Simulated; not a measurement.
## Bi2Te2PbS2 (R-3m): band gap by G0W0 on PBE

How far does one-shot GW move the PBE gap of Bi2Te2PbS2 (R-3m)?

Method: PBE, then G0W0 on it, plane waves, PAW.

### 1. The starting structure

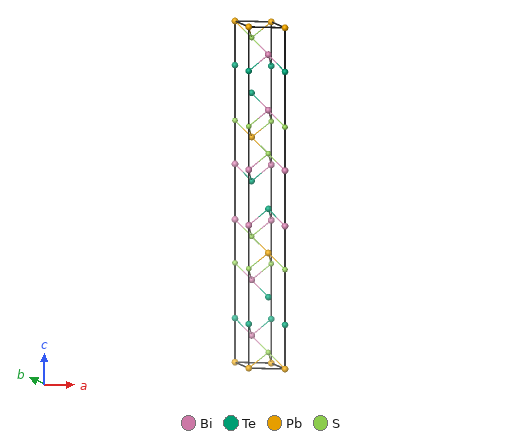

The starting structure, seen slightly off an axis (bismuth pink, tellurium teal, lead orange, sulfur green). This picture shows the conventional cell, with its axes. Bonds to atoms that aren't drawn are left out. Some periodic images of atoms are drawn too.

Coordinates:

```cif
data_structure
_symmetry_space_group_name_H-M 'P 1'
_symmetry_Int_Tables_number 1
_cell_length_a 13.6947
_cell_length_b 13.6947
_cell_length_c 13.6947
_cell_angle_alpha 17.938
_cell_angle_beta 17.938
_cell_angle_gamma 17.938
_cell_volume 212.72
loop_
_atom_site_label
_atom_site_type_symbol
_atom_site_fract_x
_atom_site_fract_y
_atom_site_fract_z
_atom_site_occupancy
Bi1 Bi 0.58139 0.58139 0.58139 1
Bi2 Bi 0.41861 0.41861 0.41861 1
Te3 Te 0.87066 0.87066 0.87066 1
Te4 Te 0.12934 0.12934 0.12934 1
Pb5 Pb 0.00000 0.00000 0.00000 1
S6 S 0.29134 0.29134 0.29134 1
S7 S 0.70866 0.70866 0.70866 1
```

The cell and positions come from the Crystallography Open Database and are kept as given unless a step says otherwise. Spin-orbit coupling is left out unless a step names it. The default PAW set here is soft_2. Its files were made with PBE.

### 2. Bands along the symmetry lines

Levels along a band path and on the mesh show where this functional puts the band edges.

This step: DFT, PBE, plane waves, PAW.

input.yaml reads:

```yaml
crystal:
  lattice:
    - [2.13505, 1.2326716922, 13.4709566667]
    - [-2.13505, 1.2326716922, 13.4709566667]
    - [0.0, -2.4653433845, 13.4709566667]
  atoms:
    - { symbol: Bi, position: [0.58139, 0.58139, 0.58139] }
    - { symbol: Bi, position: [0.41861, 0.41861, 0.41861] }
    - { symbol: Te, position: [0.87066, 0.87066, 0.87066] }
    - { symbol: Te, position: [0.12934, 0.12934, 0.12934] }
    - { symbol: Pb, position: [0.0, 0.0, 0.0] }
    - { symbol: S, position: [0.29134, 0.29134, 0.29134] }
    - { symbol: S, position: [0.70866, 0.70866, 0.70866] }
kpoints:
  mp_grid: { grid: [6, 6, 6] }
  band_path:
    path:
      - [[0.0, 0.0, 0.0], [0.5, 0.5, 0.5], [0.82775112, 0.17224888, 0.5]]
      - [[0.5, -0.17224888, 0.17224888], [0.5, 0.0, 0.0], [0.0, 0.0, 0.0], [0.33612444, -0.33612444, 0.0]]
      - [[0.66387556, 0.0, 0.33612444], [0.5, 0.0, 0.5], [0.0, 0.0, 0.0]]
    npoints: 10
hamiltonian:
  xc: pbe
scf:
  occupations: { method: fermi_dirac, width: 0.02 }
  n_extra_bands: 6
output:
  eigenvalues: true
  forces: true
  stress: true
  write_density: true
  write_potential: true
  elf: true
  volumetric_format: npy
```

Run with:

```
> dft run input.yaml --threads 3 --pin off --max-ram 64512MiB --backend cuda --events-out ev --progress --plain --runs-dir out --devices 1 --max-vram 24GiB  # rebuilt from the run's record
```

Numbers of over 12 decimals in the logs are rounded to 6 here.

The log of the run:

```text
basis.fft_grid_basis auto: the FFT boxes are laid along the combinations [[1, -1, 0], [0, 1, 0], [0, -1, 1]] of the cell's own vectors, 4.270, 13.695 and 4.270 Å long. The dense box has 30×96×30 points. Along the cell's own vectors, as sized, it would have 96×96×96, 10.24 times as many. Of the 12 symmetry operations that the crystal satisfies within crystal.symmetry.tolerance (time reversal apart; of a slab, those th [...]
scf.n_extra_bands = 6 over 44 filled bands (N_el = 88.0): the run solves 50 bands
GPUs: using 1 of 1 available (devices: 1).
Engine: dft, x86_64-unknown-linux-gnu
Pseudopotentials: kind: paw
Pseudopotential: Bi, paw, valence charge 15, recommended cutoff 420 eV (normal), Bi.paw
Pseudopotential: Te, paw, valence charge 16, recommended cutoff 420 eV (normal), Te.paw
Pseudopotential: Pb, paw, valence charge 14, recommended cutoff 420 eV (normal), Pb.paw
Pseudopotential: S, paw, valence charge 6, recommended cutoff 420 eV (normal), S.paw
Functional definition: PBE
  parameter kappa = 0.804
  parameter beta = 0.066725
  exchange = pbe_x(kappa = kappa, mu = beta*pi^2/3)
  correlation = pbe_c(beta = beta)
device memory: the entry about to start is reckoned to put 4.0 GiB on a device that reports 74.0 GiB free (of which the cap on the GPU budget leaves the run 24.0 GiB)
GPU FFT provider: cuFFT
GPU libraries: cuBLAS 13.8.2, cuFFT 12.4.0, cuSOLVER 12.3.4
Crystal: 7 atoms, lattice volume = 212.718 Å³
Basis set: ecut = 420 eV, 4143 PW (Γ), FFT grids on a1−a2, a2, −a2+a3, exchange–correlation on 60×192×60 points (8 copies of the dense FFT grid, shifted against one another)
Bands: 50, of which v1, the nominal top of the filled ones, is band 44 counted from 1 (43 counted from 0)
Symmetry: 12 space group operations
Space group: R-3m (ITA 166), of the structure as read, at distance tolerance 6.0e-5 Å
k-points: 32 of 216
Non-local potential: Bi, projectors of the file, l = 0: 2, l = 1: 2, l = 2: 2, l = 3: 2
Non-local potential: Te, projectors of the file, l = 0: 2, l = 1: 2, l = 2: 2, l = 3: 2
Non-local potential: Pb, projectors of the file, l = 0: 2, l = 1: 2, l = 2: 2, l = 3: 2
Non-local potential: S, projectors of the file, l = 0: 2, l = 1: 2, l = 2: 2
PAW form: soft (Blöchl's): semilocal exchange-correlation on the pseudo side does not see the compensation charge
PAW one-centre angular grid: Bi, 590 points (default); XC on 64 Gauss nodes
PAW one-centre angular grid: Te, 590 points (default); XC on 64 Gauss nodes
PAW one-centre angular grid: Pb, 590 points (default); XC on 64 Gauss nodes
PAW one-centre angular grid: S, 110 points (default); XC on 64 Gauss nodes
Initial density: superposition of atomic densities (neutral atoms: chi_scale 0, normalization atom), corrected by the library's trained network
Initial wavefunctions: pseudopotential atomic-orbital guess
GPU buffer pool allocated for 86400 grid points (all kernels)
GPU transforms: local potential and band sums: pruned to the plane-wave sphere, on 30×96×30
Functional: x = pbe(κ = 0.804, μ = 0.219515), c = pbe(β = 0.066725)
SCF iter   1: F=—  HF=-52466.088795 eV  |F-HF|=—  |Δ(HF+E_count)|=         —  Δρ=1.08e-3  dr2=4.69e-3  ethr=1.77e-3  ⟨swp⟩=8.2  Hψ=7132  notcnv=0
preconditioner: auto → Resta (q_TF=auto, 2.355 Å⁻¹)  ε∞=4.1  [insulator: Δε(μ)=0.336 eV  Ē_g=10.091 eV  σ=0.020 eV  W_gap=1.00  n_scr=52 (ndim 8)  ℏωp=17.6 eV  f_vac=0.012  D(μ)=0.00/eV (n_scr^D=0)  ε∞_Penn≈4.1]
SCF iter   2: F=—  HF=-52466.087990 eV  |F-HF|=—  |Δ(HF+E_count)|=   8.06e-4  Δρ=5.19e-4  dr2=6.68e-4  ethr=5.32e-6  ⟨swp⟩=2.8  Hψ=3591  notcnv=0  defer=32
SCF iter   3: F=—  HF=-52466.088454 eV  |F-HF|=—  |Δ(HF+E_count)|=   4.64e-4  Δρ=2.65e-4  dr2=3.11e-4  ethr=7.59e-7  ⟨swp⟩=2.0  Hψ=1947  notcnv=0  defer=32
SCF iter   4: F=—  HF=-52466.088703 eV  |F-HF|=—  |Δ(HF+E_count)|=   2.49e-4  Δρ=1.30e-4  dr2=2.13e-4  ethr=3.53e-7  ⟨swp⟩=2.0  Hψ=1921  notcnv=0  defer=32
SCF iter   5: F=—  HF=-52466.088406 eV  |F-HF|=—  |Δ(HF+E_count)|=   2.97e-4  Δρ=4.36e-5  dr2=5.74e-6  ethr=2.42e-7  ⟨swp⟩=2.0  Hψ=1723  notcnv=0  defer=32
SCF iter   6: F=—  HF=-52466.088815 eV  |F-HF|=—  |Δ(HF+E_count)|=   4.09e-4  Δρ=1.23e-5  dr2=4.59e-7  ethr=6.52e-9  ⟨swp⟩=2.7  Hψ=2925  notcnv=0  defer=32
SCF iter   7: F=-52466.088816 eV  HF=-52466.088816 eV  |F-HF|=1.63e-8  |Δ(HF+E_count)|=   5.18e-7  Δρ=3.42e-6  dr2=7.19e-8  ethr=1.14e-10  ⟨swp⟩=15.1  Hψ=13799  notcnv=0
SCF 1 converged in 7 iterations: F = -52466.088816 eV  dr2 = 7.19e-8
  greatest PAW one-centre occupation: 0.998 electrons in one spin orbital (limit 2), on the Te atom at site 3 (counted from 0), in its partial waves of l = 2
device memory: the entry about to start is reckoned to put 8.8 GiB on a device that reports 74.4 GiB free (of which the cap on the GPU budget leaves the run 24.0 GiB)
NSCF: frozen V_eff on 73 k-points, pencils in batches of 32, up to order 220
SCF converged after 7 iterations
Free energy (F): -52466.088816 eV
Harris-Foulkes:  -52466.088816 eV  (|F-HF|=1.63e-8)
Internal energy: -52466.088815 eV  (E = F + TS)
E sigma→0 (E₀):  -52466.088815 eV
Entropy (-TS):   -0.000001 eV (-0.000 meV/atom)
Fermi energy:    8.541462 eV
--- Per-component energies (eV) ---
  E_band       = -825.514853
  E_kinetic    = 1461.498307
  E_local      = -7288.848761  (includes V_loc(G=0)·N_el)
  E_nonlocal   = 909.726892
  E_hartree    = 3284.214975
  E_xc         = -967.144330
  E_vxc        = -804.652429  (∫ρ·V_xc dr)
  E_paw        = -42253.611206  (= ΣΔE_a)
  E_vpaw       = -1671.663512  (= ΣTr[D̂ρ^β])
  E_aug_tail   = -0.001191  (compensation charges beyond the density's cutoff)
  E_ewald      = -7611.923501
  E_smearing   = -0.000001  (= −TS)
  E_closure    = 0.000000  (closes the sum)
  Σ components = -52466.088816   (vs F -52466.088816, Δ=0.00e0)
--- Forces (eV/Å), atoms counted from 1 ---
  atom   1  Bi     0.00000000    -0.00000000     0.03984138
  atom   2  Bi     0.00000000     0.00000000    -0.03984138
  atom   3  Te     0.00000000     0.00000000    -0.03753059
  atom   4  Te     0.00000000    -0.00000000     0.03753059
  atom   5  Pb     0.00000000    -0.00000000    -0.00000000
  atom   6  S      0.00000000    -0.00000000     0.00934319
  atom   7  S      0.00000000     0.00000000    -0.00934319
  max |Σ_I F_I| component: 2.08e-17 eV/Å
--- Stress (GPa, compression-positive) ---
        0.901631       0.000000       0.000000
        0.000000       0.901631      -0.000000
        0.000000      -0.000000       1.106773
  P = ⅓ Tr σ = 0.9700 GPa (9.700 kbar)
--- Band table (eV; the first three rows and the last of 32) ---
  k-point 0: bands = [... 40 lower, 7.4944, 7.4944, 7.5019, 7.9432, 9.1822, 9.6660, 9.9644, 9.9644, ... 2 higher]
  k-point 1: bands = [... 40 lower, 7.1197, 7.4144, 7.6020, 8.0319, 9.3699, 10.1105, 10.1721, 10.5539, ... 2 higher]
  k-point 2: bands = [... 40 lower, 6.9084, 7.0304, 7.1219, 7.5952, 9.8249, 10.2630, 10.5848, 10.9780, ... 2 higher]
  k-point 31: bands = [... 40 lower, 7.3216, 7.5533, 7.5533, 8.3741, 8.7088, 9.7509, 9.7509, 9.9062, ... 2 higher]
```

Elapsed: 4.6 s, on 1 × NVIDIA H100 80GB HBM3 (shared by 3 runs) with 3 threads of AMD EPYC 7R13 (Zen 3), shared host; peak memory 1.2 GiB.

The column dr2 measures how far the density is from self-consistency, as an energy; F and HF (Harris–Foulkes) agree once it is small.

Numbers from this step:

```yaml
pressure: 0.9700 GPa
filled_bands: 44
gap: 0.3348 eV
valence_top_at: T
conduction_bottom_at: T
least_direct_gap: 0.3348 eV
```

Over mesh and path the gap is 0.335 eV, direct, at k = (0.500, 0.500, 0.500).

Electronic bands along the path, in eV, zero at the top of the highest nominally filled band:

```csv
point,band 41,band 42,band 43,band 44,band 45,band 46,band 47,band 48
Γ,-0.88,-0.88,-0.87,-0.43,0.81,1.29,1.59,1.59
T,-1.05,-0.82,-0.82,0.00,0.33,1.38,1.38,1.53
H2,-1.95,-1.31,-0.99,-0.73,1.75,1.83,2.53,3.07
jump to H0,-1.95,-1.31,-0.99,-0.73,1.75,1.83,2.53,3.07
L,-1.54,-1.48,-1.41,-0.81,1.34,1.84,2.05,2.34
Γ,-0.88,-0.88,-0.87,-0.43,0.81,1.29,1.59,1.59
S0,-1.81,-1.45,-0.93,-0.76,1.77,1.81,2.72,2.80
jump to S2,-1.81,-1.45,-0.93,-0.76,1.77,1.81,2.72,2.80
F,-1.92,-1.66,-1.17,-0.56,0.90,1.86,2.37,2.67
Γ,-0.88,-0.88,-0.87,-0.43,0.81,1.29,1.59,1.59
```

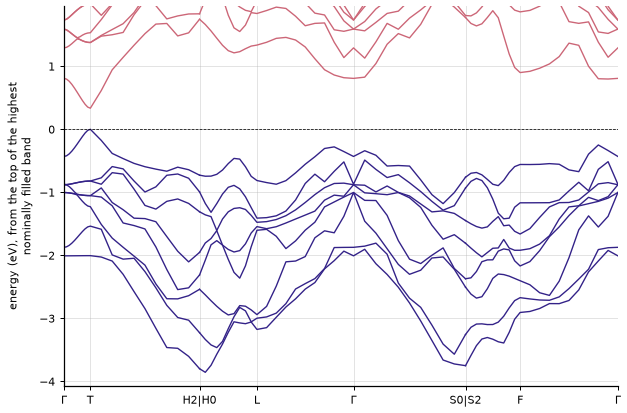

Electronic bands along the path; lines of filled and empty bands in two colours.

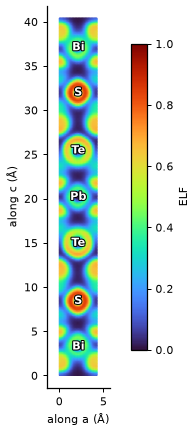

ELF in the ac plane of the conventional cell at fractional y = 0.000, with atoms of Bi and Te and Pb and S within 0.2 Å of it. It is the smooth field of the valence electrons, not physical close to the nuclei. The map starts off the cell's origin, so that atoms lie inside it.

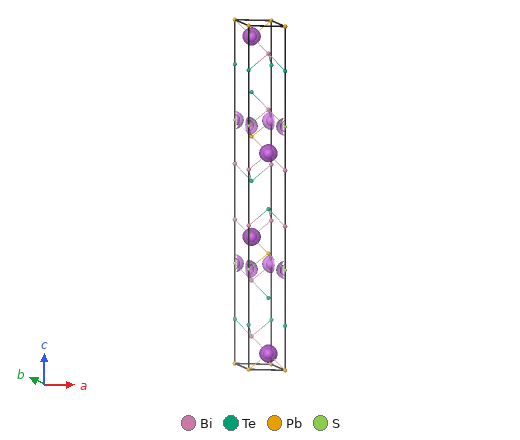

Surface of ELF = 0.78. Bonds to atoms that aren't drawn are left out.

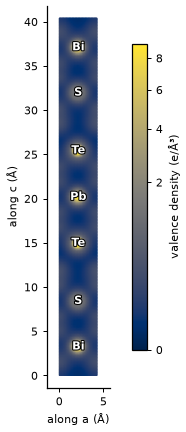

Valence density in the ac plane of the conventional cell at fractional y = 0.000, with atoms of Bi and Te and Pb and S within 0.2 Å of it. It is the smooth field of the valence electrons, not physical close to the nuclei. The map starts off the cell's origin, so that atoms lie inside it. The colour scale is stretched toward low values.

### 3. G0W0 on the 4×4×4 mesh

G0W0 replaces the xc potential by a self-energy built once from the orbitals of the start. Levels are corrected in the window of bands that the input names, at points of the mesh.

This step: G0W0 on PBE, plane waves, PAW.

input.yaml, the sections that differ from step 2:

```yaml
kpoints:
  mp_grid: { grid: [4, 4, 4] }
scf:
  occupations: { method: fixed }
gw:
  n_empty_bands: 1265
  ecut_chi: 190.0
  qp_bands: [v2, c2]
  qp_kpoints: band_edges
  screening: { model: contour_deformation }
# crystal, hamiltonian: as in step 2
# output: removed
```

The log of the run:

```text
GPUs: using 1 of 1 available (devices: 1).
[...]
GPU FFT provider: cuFFT
GPU libraries: cuBLAS 13.8.2, cuFFT 12.4.0, cuSOLVER 12.3.4
Crystal: 7 atoms, lattice volume = 212.718 Å³
Basis set: ecut = 420 eV, 4143 PW (Γ)
Bands: 53, of which v1, the nominal top of the filled ones, is band 44 counted from 1 (43 counted from 0)
Symmetry: 12 space group operations
[...]
k-points: 13 of 64
[...]
GPU buffer pool allocated for 884736 grid points (all kernels)
[...]
SCF iter   1: F=—  HF=-52466.098427 eV  |F-HF|=—  |Δ(HF+E_count)|=         —  Δρ=9.81e-4  dr2=2.97e-3  ethr=1.77e-3  ⟨swp⟩=5.0  Hψ=2333  notcnv=0  defer=76
[...]
SCF iter   7: F=-52466.096199 eV  HF=-52466.096199 eV  |F-HF|=6.40e-9  |Δ(HF+E_count)|=   4.93e-7  Δρ=3.46e-6  dr2=3.17e-8  ethr=1.14e-10  ⟨swp⟩=11.4  Hψ=3060  notcnv=0
SCF 1 converged in 7 iterations: F = -52466.096199 eV  dr2 = 3.17e-8
[...]
NSCF: frozen V_eff on 13 k-points
the band table was solved once the SCF had ended and its energy, with any forces and stress, was formed, with the checks that follow a solve (2798 applications of the Hamiltonian). They found nothing against the state; the energy, forces and stress were not computed again (output.eigenvalues in the input reference)
[...]
G₀W₀ screening: q 1/13
[... further progress lines ...]
[...]
SCF converged after 7 iterations
Free energy (F): -52466.096199 eV
[...]
Internal energy: -52466.096199 eV  (E = F + TS)
E sigma→0 (E₀):  -52466.096199 eV
Fermi energy:    8.372773 eV
[...]
--- Band table (eV; the first three rows and the last of 13) ---
  k-point 0: bands = [... 40 lower, 7.4981, 7.5014, 7.5014, 7.9400, 9.1862, 9.6653, 9.9658, 9.9658, ... 5 higher]
  k-point 1: bands = [... 40 lower, 7.0159, 7.2164, 7.5140, 7.8173, 9.6791, 10.0164, 10.3787, 10.9024, ... 5 higher]
  k-point 2: bands = [... 40 lower, 6.8253, 6.8974, 6.9635, 7.5587, 9.7100, 10.2135, 10.4193, 10.7101, ... 5 higher]
  k-point 12: bands = [... 40 lower, 7.3281, 7.5599, 7.5599, 8.3728, 8.7087, 9.7526, 9.7526, 9.9091, ... 5 higher]
--- G₀W₀: contour deformation, 8 samples at zero and on the imaginary axis and 1 off it, 64 q-points, 1265 empty bands' worth ---
  eigenvalues of the whole cell's RPA ε∞ on this k-mesh (on a slab, of 1 + 4πα/V) = 20.1088, 20.1088, 30.3673; static W/v taken at q = 0 is 0.112574
  bands read: the sum over 1309 bands ends inside a degenerate multiplet in 2 slots, whose members it reads at an even weight; the widest, k=0: bands 1309 to 1310 (counted from 1) at 1/2 each
  gw.qp_kpoints: band_edges: 9 of 13 stored k-points solved, in 1 pass; an edge of the gap read off the rows below is read off those points alone
    valence top: of the k-points left out ik 3 came nearest to being solved in a further pass, in band 44 (counted from 1, as in the quasiparticle table): it holds the edge there only if its correction is more favourable than any solved in that band by at least 0.611 eV; those differ by 0.047 eV
    conduction bottom: of the k-points left out ik 9 came nearest to being solved in a further pass, in band 45 (counted from 1, as in the quasiparticle table): it holds the edge there only if its correction is more favourable than any solved in that band by at least 0.787 eV; those differ by 0.102 eV
    ik  band        ε_KS         Σx   Σc(E_QP)       V_xc       Z   E_QP_lin       E_QP  E_QP is
     0    43      7.5014   -15.5850     1.0942   -13.9552  0.7519     6.9203     6.9658  root
     0    44      7.9400   -14.0479     0.0879   -13.4987  0.7551     7.4661     7.4787  root
     0    45      9.1862   -10.1383    -3.0903   -12.9959  0.7551     8.9562     8.9534  root
     0    46      9.6653   -10.0577    -3.5111   -13.4082  0.8034     9.5008     9.5047  root
     1    43      7.5140   -15.6078     0.8819   -14.2128  0.7459     6.9782     7.0009  root
     1    44      7.8173   -15.6903     0.6575   -14.5399  0.7461     7.3088     7.3244  root
     1    45      9.6791   -10.1060    -3.3219   -13.2711  0.7675     9.5223     9.5224  root
     1    46     10.0164    -9.7123    -3.4790   -13.0491  0.7653     9.8738     9.8741  root
     2    43      6.9635   -14.7838     0.9506   -13.3100  0.7666     6.4111     6.4402  root
     2    44      7.5587   -15.9895     0.7478   -14.7402  0.7554     7.0255     7.0571  root
     2    45      9.7100    -9.1983    -3.3387   -12.3600  0.7749     9.5331     9.5330  root
     2    46     10.2135    -9.0762    -3.5209   -12.4625  0.8063    10.0755    10.0790  root
     6    43      7.2087   -16.3840     1.4934   -14.3639  0.7406     6.6422     6.6821  root
     6    44      7.8135   -15.7605     0.5499   -14.7022  0.7618     7.2739     7.3052  root
     6    45      9.2742    -9.1637    -3.1906   -12.1884  0.7912     9.1074     9.1083  root
     6    46     10.2372    -9.3702    -3.5241   -12.7929  0.7765    10.1357    10.1359  root
     7    43      7.5344   -15.7061     1.1146   -14.0545  0.7519     6.9514     6.9974  root
     7    44      8.1369   -14.2180    -0.2111   -13.9677  0.7627     7.6664     7.6755  root
     7    45      8.9639   -10.3336    -2.8074   -12.9028  0.7761     8.7252     8.7257  root
     7    46      9.8094    -9.8726    -3.5946   -13.3114  0.7724     9.6516     9.6537  root
     8    43      7.3561   -16.1591     1.3502   -14.2833  0.7445     6.7897     6.8305  root
     8    44      8.0476   -16.0044     0.5547   -14.9523  0.7605     7.5215     7.5501  root
     8    45      9.4241    -9.5517    -3.2842   -12.6826  0.7851     9.2703     9.2710  root
     8    46     10.2837    -9.7426    -3.5687   -13.2147  0.7716    10.1870    10.1872  root
    10    43      7.3536   -16.2296     1.3731   -14.3320  0.7437     6.7885     6.8291  root
    10    44      7.9143   -16.0444     0.6441   -14.9115  0.7538     7.3979     7.4255  root
    10    45      9.5198    -9.3793    -3.3406   -12.5574  0.7808     9.3569     9.3573  root
    10    46     10.3829   -10.2031    -3.6742   -13.7415  0.7466    10.2465    10.2471  root
    11    43      7.6784   -16.3918     1.0311   -14.8542  0.7512     7.1386     7.1719  root
    11    44      7.7400   -16.4378     0.8822   -15.0501  0.7554     7.2036     7.2345  root
    11    45      9.9052    -9.0563    -3.4630   -12.3828  0.7835     9.7683     9.7687  root
    11    46     10.1540    -9.4860    -3.5407   -12.9216  0.7804    10.0486    10.0489  root
    12    43      7.5599   -15.7774     1.1213   -14.1180  0.7523     6.9751     7.0217  root
    12    44      8.3728   -15.1568    -0.1600   -14.8212  0.7709     7.8520     7.8772  root
    12    45      8.7087    -9.4929    -2.8557   -12.1520  0.7938     8.5109     8.5121  root
    12    46      9.7526    -9.5522    -3.4107   -12.8445  0.7757     9.6338     9.6341  root
```

Wall time 3.5 min (1 × NVIDIA H100 80GB HBM3 (shared by 3 runs) with 3 threads); peak memory 6 GiB; 6.7 min of CPU time.

This step gave:

```yaml
bands_summed: 1309
rpa_eps_infinity_on_this_mesh_eigenvalues: 20.11, 20.11, 30.37
plane_waves_in_the_screening_matrix: 1273
q_points_in_the_mesh: 64
g0w0_gap_over_the_corrected_points: 0.6349 eV
k_of_the_valence_top: -0.5, -0.5, -0.5
k_of_the_conduction_bottom: -0.5, -0.5, -0.5
starting_gap_on_the_mesh: 0.3359 eV
z_at_the_valence_top: 0.7709
z_at_the_conduction_bottom: 0.7938
least_direct_g0w0_gap_over_the_corrected_points: 0.6349 eV
```

Over 9 of 13 irreducible mesh points the G0W0 gap is 0.635 eV, direct, at k = (-0.500, -0.500, -0.500). The PBE gap of this run on the mesh is 0.336 eV. The two states that bound the G0W0 gap lie that far apart at the start, so the correction of the gap is 0.635 − 0.336 = +0.299 eV. The start of this run differs from the step before in mesh (6×6×6 and 4×4×4).

Labels follow the order of the start: v1 is the top filled band, c1 the lowest empty one; levels that stay degenerate share a row, the window can cut a multiplet, doubted levels are not marked in this list, bands outside the window were not corrected, and the list may be a part of the corrected levels. Levels before and after the correction, in eV, zero at the valence-band top of each column:

```csv
,conduction bottom,valence top
Kohn-Sham,0.34,0.00
G0W0,0.63,0.00
```

```csv
,level,occupation,energy (eV)
Kohn-Sham,(-0.5 -0.5 -0.5) v2,2,-0.813
Kohn-Sham,(-0.5 -0.5 -0.5) v1,2,0.000
Kohn-Sham,(-0.5 -0.5 -0.5) c1,0,0.336
Kohn-Sham,(-0.5 -0.5 -0.5) c2,0,1.380
G0W0,(-0.5 -0.5 -0.5) v2,2,-0.855
G0W0,(-0.5 -0.5 -0.5) v1,2,0.000
G0W0,(-0.5 -0.5 -0.5) c1,0,0.635
G0W0,(-0.5 -0.5 -0.5) c2,0,1.757
```

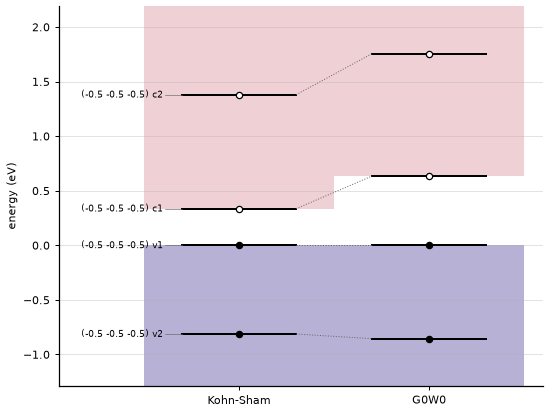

Levels before and after the correction. Shaded: valence and conduction bands. Filled marks are occupied levels, open marks empty ones.

The parts of the quasiparticle energy for the two states that bound the G0W0 gap, in eV on the run's own scale (QP = start + Σx + Σc − Vxc, with Σc at the quasiparticle energy):

```csv
edge,k,band,start,Σx,Σc,Vxc,Z,QP
valence top,"(-0.500, -0.500, -0.500)",44,8.373,−15.157,−0.160,−14.821,0.771,7.877
conduction bottom,"(-0.500, -0.500, -0.500)",45,8.709,−9.493,−2.856,−12.152,0.794,8.512
```

(Part 1 of 2 ends here.)

[Paths, hosts, dates, memory and timing lines, banners, echoed tables and standing remarks are left out of the program output.]

[Logs are printed without paths, hosts, clocks, repeated set-up lines and the standing remarks that a program may print on its own settings, such as how far it seeks lower states.]

[Runs of the session that timed out or met a known fault of the program may be left out.]

[Cells called generated may have been cut or substituted from an entry of the Crystallography Open Database or the Materials Project.]

[Hosts, paths, dates, database ids (printed as entryN), source tags and the programs' standing remarks are cut or masked in the printed files.]

[Where an RPA ε∞ is given, it is that of the G0W0 mesh and is not shown converged in it. Names of k-points follow the symmetry that the program found, which can be lower than the space group named. Band edges on a path are those of the sampled points; other points can move an edge, and change direct to indirect where valleys lie close.]

[Hybrid gaps are those of their k-mesh and are not shown converged in it.]
